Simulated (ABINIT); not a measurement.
Two runs on CdSe (F-43m).

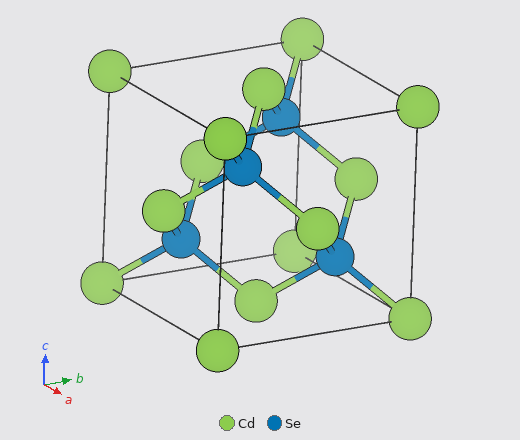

The structure (cadmium green, selenium blue). Bonds to atoms that aren't drawn are left out. Some periodic images of atoms are drawn too.

```
Cd Se
1.0
     0.00000    3.07027    3.07027
     3.07027    0.00000    3.07027
     3.07027    3.07027    0.00000
Cd Se
1 1
Direct
  0.00000 0.00000 0.00000
  0.75000 0.75000 0.75000
```

The cell and positions are those that the Materials Project relaxed with its own functionals (PBE, PBE+U or r2SCAN), kept fixed.

The first (ABINIT, G0W0 on PBE, norm-conserving files, 4×4×4 mesh, 173 bands, screening to 163.3 eV, Godby-Needs plasmon pole) moved the gap on the mesh from 0.55 eV to 1.15 eV.

Q: What gap does the second give (ABINIT, evGW on PBE, norm-conserving files, 4×4×4 mesh, 173 bands, screening to 163.3 eV, Godby-Needs plasmon pole, carried to self-consistency)?

1.44 eV, that is +0.28 eV from the first. Updating W too weakens the screening and widens the gap further.

The 4×4×4 mesh is coarse for this cell, which bears on the long-range parts of exchange and screening.

In the updated screening the q = 0 part is built from Kohn-Sham bands under a rigid shift, the other q from the quasiparticle levels.

Wall times in the study that this comes from, which may hold more runs than are used here (ABINIT, PBE, CdSe, 2 atoms, cutoff 48 Ha), all on 8 MPI ranks of Intel Xeon Platinum 8259CL at 2.50GHz (Skylake/Cascade Lake), shared host:

| run | k-mesh | bands | screening cutoff | frequencies | runs | wall time |
| --- | --- | --- | --- | --- | --- | --- |
| SCF | 6×6×6 | – | – | – | 1 | 30 s |
| states at fixed density | 4×4×4 | 189 | – | – | 1 | 88 s |
| screening | 4×4×4 | 173 | 6 Ha | plasmon pole | 1 | 2.3 min |
| G0W0 self-energy | 4×4×4 | 173 | 6 Ha | plasmon pole | 1 | 12 s |
| screening, one cycle | 4×4×4 | 173 | 6 Ha | plasmon pole | 6 | 17 s to 2.4 min each |
| evGW self-energy, one cycle | 4×4×4 | 173 | 6 Ha | plasmon pole | 3 | 4.9 to 5 min each |

Each time is that of one step. Some steps read the files of earlier runs, which need not all be listed here.

[Paths, hosts, dates, memory and timing lines, banners, echoed tables and standing remarks are left out of the program output.]

[Logs are printed without paths, hosts, clocks, repeated set-up lines and the standing remarks that a program may print on its own settings, such as how far it seeks lower states.]

[Runs of the session that timed out or met a known fault of the program may be left out.]

[Hosts, paths, dates, database ids (printed as entryN), source tags and the programs' standing remarks are cut or masked in the printed files.]

[G0W0 gaps are taken among the corrected bands and points alone; a level outside them can change the order at an edge.]

[Where the unnamed code stands beside ABINIT at settings called matched, ABINIT's density can come from a denser mesh and the files from another edition; pairs whose starting gaps differed by over 0.03 eV were left out, so agreement reads better than it is.]
